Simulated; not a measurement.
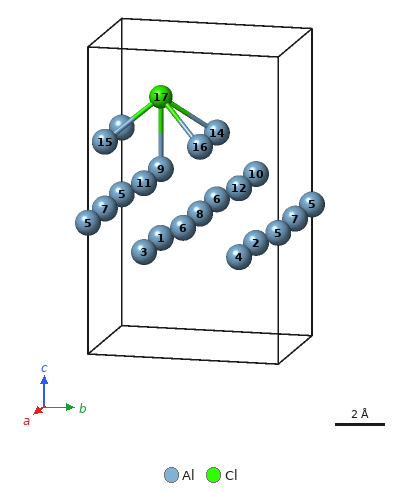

The structure as given in the input (ball-and-stick view of the cell of the calculation, with the vacuum cut short, seen slightly off an axis; atoms are numbered from 1 in the order of the input). An atom can appear more than once, as a periodic image.

Geometry relaxation of Al₁₆Cl (part 1 of 2)

The run: geometry relaxation of Al₁₆Cl (slab, 17 atoms in the cell). Method and program: DFT PBE, scalar-relativistic, plane waves, PAW, PAW set soft_1, no spin polarisation.

The structure derives from an entry of the Crystallography Open Database. The input holds or restrains some coordinates. Forces given for the steps count only the free coordinates. Figures and captions count atoms from 1; the log counts them from 0 in places.

### The input
```yaml
crystal:
  lattice:
    - [5.7135165838, 0.0, 0.0]
    - [0.0, 8.0801326417, 0.0]
    - [0.0, 0.0, 19.7432787023]
  atoms:
    - { symbol: Al, position: [0.25, 0.25, 0.2026005944] }
    - { symbol: Al, position: [0.25, 0.75, 0.2026005944] }
    - { symbol: Al, position: [0.75, 0.25, 0.2026005944] }
    - { symbol: Al, position: [0.75, 0.75, 0.2026005944] }
    - { symbol: Al, position: [0.0, 0.0, 0.2749482104] }
    - { symbol: Al, position: [0.0, 0.5, 0.2749482104] }
    - { symbol: Al, position: [0.5, 0.0, 0.2749482104] }
    - { symbol: Al, position: [0.5, 0.5, 0.2749482104] }
    - { symbol: Al, position: [0.25, 0.25, 0.3495466405] }
    - { symbol: Al, position: [0.25, 0.75, 0.3495466405] }
    - { symbol: Al, position: [0.75, 0.25, 0.3495466405] }
    - { symbol: Al, position: [0.75, 0.75, 0.3495466405] }
    - { symbol: Al, position: [0.0, 0.0, 0.4175232912] }
    - { symbol: Al, position: [0.0, 0.5, 0.4175232912] }
    - { symbol: Al, position: [0.5, 0.0, 0.4175232912] }
    - { symbol: Al, position: [0.5, 0.5, 0.4175232912] }
    - { symbol: Cl, position: [0.25, 0.25, 0.5036285438] }
basis:
  ecutwfc: 420
kpoints:
  mp_grid: { grid: [5, 4, 1] }
hamiltonian:
  xc: pbe
  pseudopotentials: { kind: paw, paw: { folder: soft_1 } }
scf:
  occupations: { method: gaussian, width: 0.1 }
output:
  forces: true
  eigenvalues: true
  write_density: true
  write_potential: true
  elf: true
  volumetric_format: npy
relax:
  adjacent_minimum: "off"
  f_tol: 0.025
  max_steps: 16
  constraints:
    - { sites: [0, 1, 2, 3, 4, 5, 6, 7, 8, 9, 10, 11, 12, 13, 14, 15] }
    - { sites: [16], fix: xy }
efield:
  axis: 3
  dipole_correction: true
  ramp_width: 0.04
```

Run as:
```bash
dft run input.yaml --threads 2 --pin off --max-ram 6144MiB --backend cpu --events-out ev --progress --plain --runs-dir out
```

### What the program printed
```
Engine: dft, x86_64-unknown-linux-gnu
Pseudopotentials: kind: paw
Pseudopotential: Al, paw, valence charge 3, recommended cutoff 420 eV (normal), [file]
Pseudopotential: Cl, paw, valence charge 7, recommended cutoff 420 eV (normal), [file]
Functional definition: PBE
  parameter kappa = 0.804
  parameter beta = 0.06672455060314922
  exchange = pbe_x(kappa = kappa, mu = beta*pi^2/3)
  correlation = pbe_c(beta = beta)
Crystal: 17 atoms, lattice volume = 911.468 Å³
Basis set: ecut = 420 eV, 17897 PW (Γ), exchange–correlation on 80×120×270 points (8 copies of the dense FFT grid, shifted against one another)
Bands: 45, of which v1, the nominal top of the filled ones, is band 28 counted from 1 (27 counted from 0)
Symmetry: 4 space group operations
Space group: Pmm2 (ITA 25), of the structure as read, at distance tolerance 9.7e-5 Å
k-points: 9 of 20
Non-local potential: Al, projectors of the file, l = 0: 2, l = 1: 2, l = 2: 1
Non-local potential: Cl, projectors of the file, l = 0: 2, l = 1: 2, l = 2: 1
PAW form: soft (Blöchl's): semilocal exchange-correlation on the pseudo side does not see the compensation charge
PAW one-centre angular grid: Al, 110 points (default); XC on 64 Gauss nodes
PAW one-centre angular grid: Cl, 110 points (default); XC on 64 Gauss nodes
Initial density: superposition of atomic densities (neutral atoms: chi_scale 0, normalization atom)
Initial wavefunctions: pseudopotential atomic-orbital guess
Functional: x = pbe(κ = 0.804, μ = 0.2195149727645171), c = pbe(β = 0.06672455060314922)
SCF iter   1: F=—  HF=-9678.417932 eV  |F-HF|=—  |Δ(HF+E_count)|=         —  Δρ=1.70e-2  dr2=1.40e1  ethr=3.10e-3  p=0.000 e·Å  D=7.30e-8 V/Å  ΔV_dip=-0.00 eV  dr2_dipole=2.62e-1  V_vac-E_F(+/−)=6.24/6.24 eV  ⟨swp⟩=10.7  Hψ=2524  notcnv=0
efield: sawtooth ramp at fractional position 0.8331 (placed from the atoms, in the widest stretch of the axis that holds none; the zero of the levels goes with the place), width 0.0400; the density the first Hamiltonian is built on has a dipole p = 0.000 e·Å; the dipole correction subtracts the counter field D = 7.30e-8 V/Å, which shifts the + side's vacuum level by -0.00 eV against the − side's; the planar-averaged density in the ramp window peaks in size at 8.5e-8 e/Å³
preconditioner: auto → LDOS  [metal: Δε(μ)=0.045 eV  Ē_g=6.200 eV  σ=0.100 eV  W_gap=0.24  n_scr=84 (ndim 8)  ℏωp=9.0 eV  f_vac=0.507  D(μ)=10.34/eV (n_scr^D=44)  β→1.0]
SCF iter   2: F=—  HF=-9675.578836 eV  |F-HF|=—  |Δ(HF+E_count)|=    2.84e0  Δρ=7.50e-3  dr2=7.75e-1  ethr=3.10e-3  p=-0.149 e·Å  D=-2.96e-2 V/Å  ΔV_dip=0.59 eV  dr2_dipole=1.32e-4  V_vac-E_F(+/−)=4.91/4.32 eV  ⟨swp⟩=3.3  Hψ=891  notcnv=0  defer=82
SCF iter   3: F=—  HF=-9675.615343 eV  |F-HF|=—  |Δ(HF+E_count)|=   3.65e-2  Δρ=1.37e-3  dr2=6.12e-2  ethr=1.41e-3  p=-0.188 e·Å  D=-3.73e-2 V/Å  ΔV_dip=0.74 eV  dr2_dipole=2.02e-3  V_vac-E_F(+/−)=5.01/4.28 eV  ⟨swp⟩=2.7  Hψ=651  notcnv=0  defer=74
SCF iter   4: F=—  HF=-9675.605785 eV  |F-HF|=—  |Δ(HF+E_count)|=   9.56e-3  Δρ=4.12e-4  dr2=6.86e-3  ethr=1.11e-4  p=-0.181 e·Å  D=-3.59e-2 V/Å  ΔV_dip=0.71 eV  dr2_dipole=2.69e-4  V_vac-E_F(+/−)=4.92/4.21 eV  ⟨swp⟩=2.0  Hψ=585  notcnv=0  defer=74
SCF iter   5: F=—  HF=-9675.605237 eV  |F-HF|=—  |Δ(HF+E_count)|=   5.48e-4  Δρ=1.69e-4  dr2=1.46e-3  ethr=1.25e-5  p=-0.185 e·Å  D=-3.68e-2 V/Å  ΔV_dip=0.73 eV  dr2_dipole=3.11e-5  V_vac-E_F(+/−)=4.92/4.19 eV  ⟨swp⟩=2.6  Hψ=699  notcnv=0  defer=74
SCF iter   6: F=—  HF=-9675.605099 eV  |F-HF|=—  |Δ(HF+E_count)|=   1.38e-4  Δρ=6.51e-5  dr2=1.90e-4  ethr=2.65e-6  p=-0.186 e·Å  D=-3.70e-2 V/Å  ΔV_dip=0.73 eV  dr2_dipole=1.74e-5  V_vac-E_F(+/−)=4.92/4.19 eV  ⟨swp⟩=2.4  Hψ=532  notcnv=0  defer=74
SCF iter   7: F=—  HF=-9675.605096 eV  |F-HF|=—  |Δ(HF+E_count)|=   2.81e-6  Δρ=2.04e-5  dr2=2.12e-5  ethr=3.46e-7  p=-0.186 e·Å  D=-3.70e-2 V/Å  ΔV_dip=0.73 eV  dr2_dipole=5.82e-9  V_vac-E_F(+/−)=4.92/4.19 eV  ⟨swp⟩=2.4  Hψ=552  notcnv=0  defer=74
SCF iter   8: F=-9675.605096 eV  HF=-9675.605096 eV  |F-HF|=1.33e-7  |Δ(HF+E_count)|=   5.61e-7  Δρ=4.88e-6  dr2=6.83e-7  ethr=2.84e-8  p=-0.186 e·Å  D=-3.70e-2 V/Å  ΔV_dip=0.73 eV  dr2_dipole=3.51e-8  V_vac-E_F(+/−)=4.92/4.19 eV  ⟨swp⟩=29.4  Hψ=4777  notcnv=0
SCF 1 converged in 8 iterations: F = -9675.605096 eV  dr2 = 6.83e-7
  greatest PAW one-centre occupation: 0.910 electrons in one spin orbital (limit 2), on the Cl atom at site 16 (counted from 0), in its partial waves of l = 0
relax step   1: F+E_penalty+E_count = -9675.60509575 eV  Δ(F+E_penalty+E_count) = +0.000e0 eV  max|allowed force component| = 8.856e-3 eV/Å  Δτ_max = 0.0000 Å  (8 SCF iters, dr2 threshold 1.56e-5 eV, accepted)
Initial density: handed on by an earlier stage of this run
Initial wavefunctions: those handed on with the density
iter 1 solved again at ethr=1.16e-9 eV; its pass at ethr=3.10e-3 eV (dr2=6.35e-7 eV) is discarded
SCF iter   1: F=—  HF=-9675.605132 eV  |F-HF|=—  |Δ(HF+E_count)|=         —  Δρ=5.00e-6  dr2=6.37e-7  ethr=1.16e-9  p=-0.186 e·Å  D=-3.70e-2 V/Å  ΔV_dip=0.73 eV  dr2_dipole=2.11e-8  V_vac-E_F(+/−)=4.92/4.19 eV  ⟨swp⟩=1.0  Hψ=1026  notcnv=0
efield: sawtooth ramp at fractional position 0.8331 (handed on by an earlier solve), width 0.0400; the density the first Hamiltonian is built on has a dipole p = -0.186 e·Å; the dipole correction subtracts the counter field D = -3.70e-2 V/Å, which shifts the + side's vacuum level by +0.73 eV against the − side's; the planar-averaged density in the ramp window peaks in size at 1.3e-6 e/Å³
preconditioner: auto → LDOS  [metal: Δε(μ)=0.085 eV  Ē_g=5.972 eV  σ=0.100 eV  W_gap=0.45  n_scr=84 (ndim 8)  ℏωp=9.0 eV  f_vac=0.528  D(μ)=4.14/eV (n_scr^D=10)  β→1.0]
SCF iter   2: F=—  HF=-9675.605096 eV  |F-HF|=—  |Δ(HF+E_count)|=   3.59e-5  Δρ=3.36e-6  dr2=3.63e-7  ethr=1.16e-9  p=-0.186 e·Å  D=-3.70e-2 V/Å  ΔV_dip=0.73 eV  dr2_dipole=2.64e-9  V_vac-E_F(+/−)=4.92/4.19 eV  ⟨swp⟩=2.0  Hψ=566  notcnv=0
SCF iter   3: F=-9675.605096 eV  HF=-9675.605096 eV  |F-HF|=4.63e-9  |Δ(HF+E_count)|=   6.79e-9  Δρ=1.18e-6  dr2=3.54e-8  ethr=1.82e-10  p=-0.186 e·Å  D=-3.70e-2 V/Å  ΔV_dip=0.73 eV  dr2_dipole=4.85e-10  V_vac-E_F(+/−)=4.92/4.19 eV  ⟨swp⟩=10.3  Hψ=3020  notcnv=0
SCF 2 converged in 3 iterations: F = -9675.605096 eV  dr2 = 3.54e-8
relax step   2: F+E_penalty+E_count = -9675.60509618 eV  Δ(F+E_penalty+E_count) = -4.357e-7 eV  max|allowed force component| = 8.993e-3 eV/Å  Δτ_max = 0.0000 Å  (3 SCF iters, accepted)
```

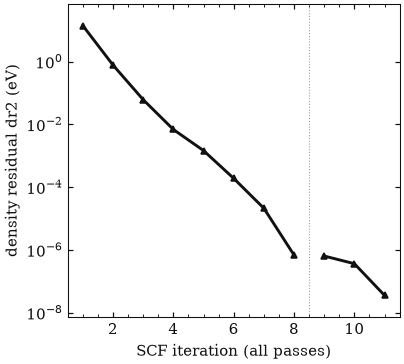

Convergence of the self-consistent field: density residual dr2 against the SCF iteration. The dotted lines part the SCF passes of the relaxation: geometry steps, rejected trials and re-solves on a re-selected basis. The passes take 8 and 3 iterations.

```
WARN: The output density's exchange-correlation potential varies sharply where the density is thin. Do not read a vacuum level from v_tot or v_xc, or from such a field of the output density. On a cell that repeats whose density bears no net charge and no dipole along the vacuum's axis use v_es (v_loc + v_h of the components); under efield.dipole_correction with no amplitude use v_es + v_field, which holds any external_charges[].barrier, or the levels of the report's work_function block, which leave it out; under a non-zero efield.amplitude the vacuum is tilted and has no level; on a cell that repeats and bears such a dipole with no correction it is tilted too, and efield.dipole_correction with no amplitude gives each side of its ramp a level where efield: is served; in a cell that repeats whose density bears a net charge (total_charge, or a fill off its count) it is curved and has none; of a slab under crystal.periodic whose density bears no net charge use v_es, which has a level on each side, short of where the two are joined; of another it falls or rises all the way out and has none; of a slab beside external_charges read slab_vacuum_level instead, which it has where they leave it neutral. The grid or the basis barely resolves most such structure, and the values can differ between equally converged runs; as a rule a tighter scf.convergence.dr2_threshold does not remove it. Where the density itself ripples (under the LDA too) a higher basis.ecutwfc lessens it. The files hold the spikes' plane waves up to the density's cutoff. Files: v_tot_of_output_density and the like, and their columns of v_z.tsv (output.write_potential); v_xc_of_output_density and the like, and their columns of v_comp_z.tsv (output.write_potential_components). Measured: with its Gaussian average of σ = 0.25 Å subtracted twice, the exchange-correlation potential is over 0.1 eV at 78 of the grid points where the equally averaged density (valence and model cores) is under 1e-3 e/Å³, and 0.409 eV at the most among them, at an averaged density of 9.3e-4 e/Å³. The input density's (outcome.potential() and, of a run that writes arrays, v_tot and v_xc) is over 0.1 eV, so measured, at 82 points of its own thin density, 0.409 eV at the most. See output.write_potential in the manual, Limitations
SCF converged after 3 iterations
Free energy (F): -9675.605096 eV
Harris-Foulkes:  -9675.605096 eV  (|F-HF|=4.63e-9)
Internal energy: -9675.584410 eV  (E = F + TS)
E sigma→0 (E₀):  -9675.594753 eV
Entropy (-TS):   -0.020686 eV (-1.217 meV/atom)
Fermi energy:    -0.622683 eV
Dipole field:    D = -0.036983 V/Å  (p = -0.186289 e·Å, saw-weighted, corrected)
Work function:   Φ+ = 4.9170 eV   Φ− = 4.1868 eV
Levels:          The Fermi level and band energies are counted from a zero that moves with the ramp; work functions are not
--- Per-component energies (eV) ---
  E_band       = -271.954996
  E_kinetic    = 484.970045
  E_local      = -8435.542964  (includes V_loc(G=0)·N_el)
  E_nonlocal   = 193.256447
  E_hartree    = 4052.566844
  E_xc         = -694.072205
  E_vxc        = -561.046188  (∫ρ·V_xc dr)
  E_paw        = -8168.501519  (= ΣΔE_a)
  E_vpaw       = -58.030092  (= ΣTr[D̂ρ^β])
  E_aug_tail   = 0.000078  (compensation charges beyond the density's cutoff)
  E_efield     = 0.003445  (sawtooth field / dipole correction)
  E_vefield    = -0.694425  (∫n·V_field dr)
  E_ewald      = 2891.735420
  E_smearing   = -0.020686  (= −TS)
  E_closure    = 0.000000  (closes the sum)
  Σ components = -9675.605096   (vs F -9675.605096, Δ=0.00e0)
```

Time and hardware: the PBE relaxation behind this (17 atoms in its input) took 32 s (wall time) on 2 threads of Intel Xeon Platinum 8488C (Sapphire Rapids), with a peak memory of 1.1 GiB. The host was shared with other jobs. The program was a development build.
